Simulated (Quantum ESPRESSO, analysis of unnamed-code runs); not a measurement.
# V_Br (+1/0) in LiBr (Fm-3m): what the relaxation energy of charge 0 depends on (Quantum ESPRESSO)

How far must the settings be pushed before the relaxation energy of charge 0 of V_Br (+1/0) in LiBr (Fm-3m) settles, and what does each step cost?

Plane-wave DFT in Quantum ESPRESSO 7.5 at the zone centre of each supercell, on GBRV ultrasoft potentials unless a row says otherwise, each set-up with its own host cell. Two charge states are relaxed and solved on the line between their minima. Times come from shared hosts of several kinds and count the points of the line alone, without the relaxations, which can cost more. These are calculated values, not measurements.

The structures are local minima reached from one kind of start; other sites or distortions can lie lower, and none is compared here.

## Step 1: Size of the cell

Images of the defect overlap, and the zone centre samples the host's bands coarsely; both fade as cells grow, though unevenly, since the sampling depends on the cell's shape. All at PBE, 45 Ry.

| host atoms (repeat) | ΔQ (amu½ Å) | relaxation, +1 (eV) | relaxation, 0 (eV) | wall time × threads | note |
| --- | --- | --- | --- | --- | --- |
| 32 (9.5 Å) | 1.81 | 0.438 | 0.231 | 3.3 min × 4, 8 points |  |
| 54 (11.7 Å) | 2.73 | 0.668 | 0.388 | 14 min × 4, 10 points |  |
| 64 (11.0 Å) | 2.58 | 0.635 | 0.345 | 14 min × 4, 8 points |  |

Over cells of 32 to 64 atoms the relaxation energy of charge 0 lies between 0.231 and 0.388 eV, ends at 0.345 and is still moving by 0.043 eV between the last two steps. It doesn't move in one direction.

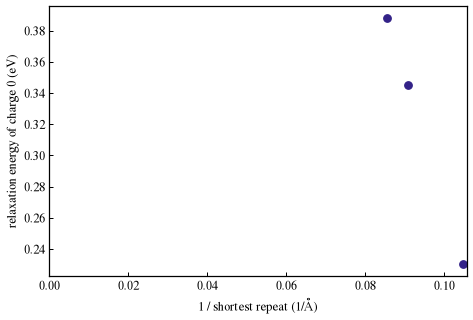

The relaxation energy of charge 0 against the inverse repeat of the cell.

## Step 2: Plane-wave cutoff

Host cell and all else are run anew at each cutoff; differences of energies settle sooner than total energies. 54 host atoms, PBE.

| cutoff (Ry), host volume an atom (Å³) | ΔQ (amu½ Å) | relaxation, +1 (eV) | relaxation, 0 (eV) | wall time × threads | note |
| --- | --- | --- | --- | --- | --- |
| 25 (19.31) | 2.69 | 0.725 | 0.483 | 4.8 min × 4, 10 points |  |
| 31 (20.63) | 2.72 | 0.685 | 0.406 | 8.1 min × 4, 10 points |  |
| 38 (20.89) | 2.73 | 0.669 | 0.389 | 9 min × 4, 10 points |  |
| 45 (20.90) | 2.73 | 0.668 | 0.388 | 14 min × 4, 10 points |  |
| 58 (20.92) | 2.72 | 0.668 | 0.387 | 22 min × 4, 10 points |  |

Against the cutoff it is within about 0.02 eV of the last value from 31 Ry on. The lowest cutoff compared, 25 Ry, is off by 0.096 eV. Its host cell is 8 % smaller than at the highest, so the spread mixes the basis error with a changed crystal.

## Step 3: Functional

Each functional has its own host cell and relaxed structures. 54 host atoms.

| functional | ΔQ (amu½ Å) | relaxation, +1 (eV) | relaxation, 0 (eV) | wall time × threads | note |
| --- | --- | --- | --- | --- | --- |
| PBE | 2.73 | 0.668 | 0.388 | 14 min × 4, 10 points |  |
| LDA | 2.52 | 0.586 | 0.389 | 11 min × 4, 10 points |  |

The functionals span 0.002 eV, from PBE (0.388) to LDA (0.389).

## Step 4: Potentials

Other sets of potentials, each at the cutoff given and in its own relaxed host cell, with the same functional and 54 host atoms.

| potentials (cutoff in Ry; host volume an atom, Å³) | ΔQ (amu½ Å) | relaxation, +1 (eV) | relaxation, 0 (eV) | wall time × threads | note |
| --- | --- | --- | --- | --- | --- |
| JTH 2.0 PBE (36; 20.88) | 2.71 | 0.674 | 0.391 | 6.3 min × 4, 8 points |  |
| PseudoDojo 0.4.1 SR PBE standard (74; 20.90) | 2.73 | 0.669 | 0.388 | 13 min × 4, 8 points |  |
| GBRV 1.5 (45; 20.90) | 2.73 | 0.668 | 0.388 | 14 min × 4, 10 points |  |

In the relaxation energy of charge 0 the rows differ by up to 0.003 eV. The cutoffs of the other sets were not varied, so one may be too low; that error, in the host cell too, is part of the difference.

## Step 5: What came out

```yaml
relaxation_energy_of_charge_0_largest_cell_compared_64_atoms_pbe: 0.345 eV
spread_over_the_cutoffs: 0.096 eV
spread_over_these_functionals: 0.002 eV
spread_over_the_potentials_at_these_cutoffs: 0.003 eV
```

**Reading.** Among the rows shown, the relaxation energy of charge 0 spans, largest first: the cell (size and shape) (0.157 eV), the cutoff (0.096 eV), the potentials with their cutoffs (0.003 eV) and the local or semilocal functional (0.002 eV). Each range rests on a few rows, one of which can set it, so near ranges are not ranked by this. Relaxation energies come from uncorrected cell energies, and each relaxation had one start from small random displacements, which can miss a deeper distorted minimum. Where a charge stands at the other's structure its level can lie close to the next one and leak into it, which shifts the energy of that end. 1 more set-up of this series ran and is not shown (cell of 90 atoms): failed, did not pass the tests of state used here, repeated a row, stood alone in its kind, or finished and is held back. With them the ranges can be wider and the order can change.

Measured cost of this study's runs, whether or not they are used above (Quantum ESPRESSO's pw.x), on shared hosts:

| run | level | formula | atoms | charge | k-mesh | cutoff | hardware | runs | wall time |
| --- | --- | --- | --- | --- | --- | --- | --- | --- | --- |
| cell relaxation | PBE | LiBr | 2 | 0 | 7×7×7 | 421.8 eV to 1006.8 eV | 4 MPI ranks of Arm Neoverse V1 | 6 | 6.8 to 21 s each |
| relaxation of atoms | PBE | Li27Br26; Li32Br31 | 53 to 63 | +1 | – | 421.8 eV to 1006.8 eV | 4 MPI ranks of Arm Neoverse V1 | 6 | 6.5 to 20 min each |
| relaxation of atoms | PBE, spin-polarised | Li27Br26; Li32Br31 | 53 to 63 | 0 | – | 421.8 eV to 1006.8 eV | 4 MPI ranks of Arm Neoverse V1 | 6 | 10 to 25 min each |
| SCF | PBE | Li27Br26; Li32Br31 | 53 to 63 | +1 | – | 421.8 eV to 1006.8 eV | 4 MPI ranks of Arm Neoverse V1 | 27 | 28 s to 1.8 min each |
| SCF | PBE, spin-polarised | Li27Br26; Li32Br31 | 53 to 63 | 0 | – | 421.8 eV to 1006.8 eV | 4 MPI ranks of Arm Neoverse V1 | 27 | 51 s to 3.2 min each |
| cell relaxation | PBE | LiBr | 2 | 0 | 7×7×7 | 340.1 eV to 612.3 eV | 4 MPI ranks of Arm Neoverse V2 | 3 | 4.5 to 9.9 s each |
| relaxation of atoms | PBE | Li27Br26; Li16Br15 | 31 to 53 | +1 | – | 340.1 eV to 612.3 eV | 4 MPI ranks of Arm Neoverse V2 | 3 | 2.2 to 8.3 min each |
| relaxation of atoms | PBE, spin-polarised | Li27Br26; Li16Br15 | 31 to 53 | 0 | – | 340.1 eV to 612.3 eV | 4 MPI ranks of Arm Neoverse V2 | 3 | 4.1 to 8.7 min each |
| SCF | PBE | Li27Br26; Li16Br15 | 31 to 53 | +1 | – | 340.1 eV to 612.3 eV | 4 MPI ranks of Arm Neoverse V2 | 14 | 16 to 44 s each |
| SCF | PBE, spin-polarised | Li27Br26; Li16Br15 | 31 to 53 | 0 | – | 340.1 eV to 612.3 eV | 4 MPI ranks of Arm Neoverse V2 | 14 | 28 to 84 s each |
| cell relaxation | LDA | LiBr | 2 | 0 | 7×7×7 | 612.3 eV | 4 MPI ranks of Arm Neoverse V2 | 1 | 8.6 s |
| relaxation of atoms | LDA | Li27Br26 | 53 | +1 | – | 612.3 eV | 4 MPI ranks of Arm Neoverse V2 | 1 | 8.3 min |
| relaxation of atoms | LDA, spin-polarised | Li27Br26 | 53 | 0 | – | 612.3 eV | 4 MPI ranks of Arm Neoverse V2 | 1 | 11 min |
| SCF | LDA | Li27Br26 | 53 | +1 | – | 612.3 eV | 4 MPI ranks of Arm Neoverse V2 | 5 | 42 to 47 s each |
| SCF | LDA, spin-polarised | Li27Br26 | 53 | 0 | – | 612.3 eV | 4 MPI ranks of Arm Neoverse V2 | 5 | 76 to 99 s each |

[Logs are printed without paths, hosts, clocks, repeated set-up lines and the standing remarks that a program may print on its own settings, such as how far it seeks lower states.]

[Hosts, paths, dates, database ids (printed as entryN), source tags and the programs' standing remarks are cut or masked in the printed files.]
